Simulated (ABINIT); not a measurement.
# Lattice vibrations of Na along high-symmetry lines

Sodium (Na) in the cubic space group Im3̄m, a = 4.059 Å. The phonons were computed with LDA in ABINIT by density-functional perturbation theory on 4 × 4 × 4 wavevectors, at the computed lattice constants. The density of states beside it is slightly smoothed.

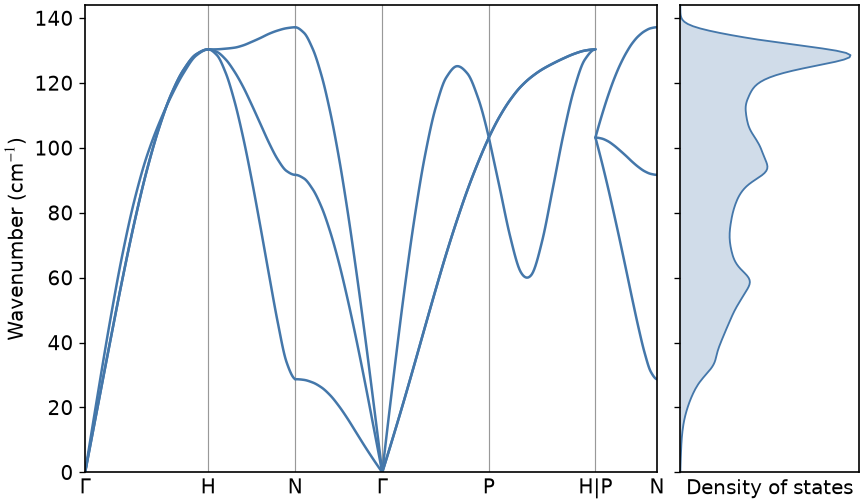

There is one atom in the primitive cell, so all three branches are acoustic. The slopes of the acoustic branches next to Γ give speeds of sound towards H of 2.4 km/s for the two transverse waves and 2.9 km/s for the longitudinal one. Along Γ–P, for example, the two lowest branches coincide: they are the transverse acoustic pair, which reaches 103 cm⁻¹ at P. At 300 K the thermal energy kT corresponds to 209 cm⁻¹; the harmonic heat capacity then reaches 98 % of the classical 3R per mole of atoms.

| point | frequencies (cm⁻¹) |
| --- | --- |
| Γ | 0.0 (3×) |
| H | 130 (3×) |
| N | 28.7, 91.7, 137 |
| P | 103 (3×) |

Measured cost of this study's runs, whether or not they are used above (ABINIT, LDA, Na, 1 atom, k-mesh 12×12×12, cutoff 38 Ha), on shared hosts:

| run | q-mesh | hardware | wall time |
| --- | --- | --- | --- |
| single point | – | 4 MPI ranks of Arm Neoverse V1 | 15 s |
| phonons by linear response | 4×4×4 | 4 MPI ranks of Arm Neoverse V1 | 43 min |
| phonon dispersion | 4×4×4 | 1 thread of Arm Neoverse V1 | 0.51 s |

Each time is that of one step. Some steps read the files of earlier runs, which need not all be listed here.
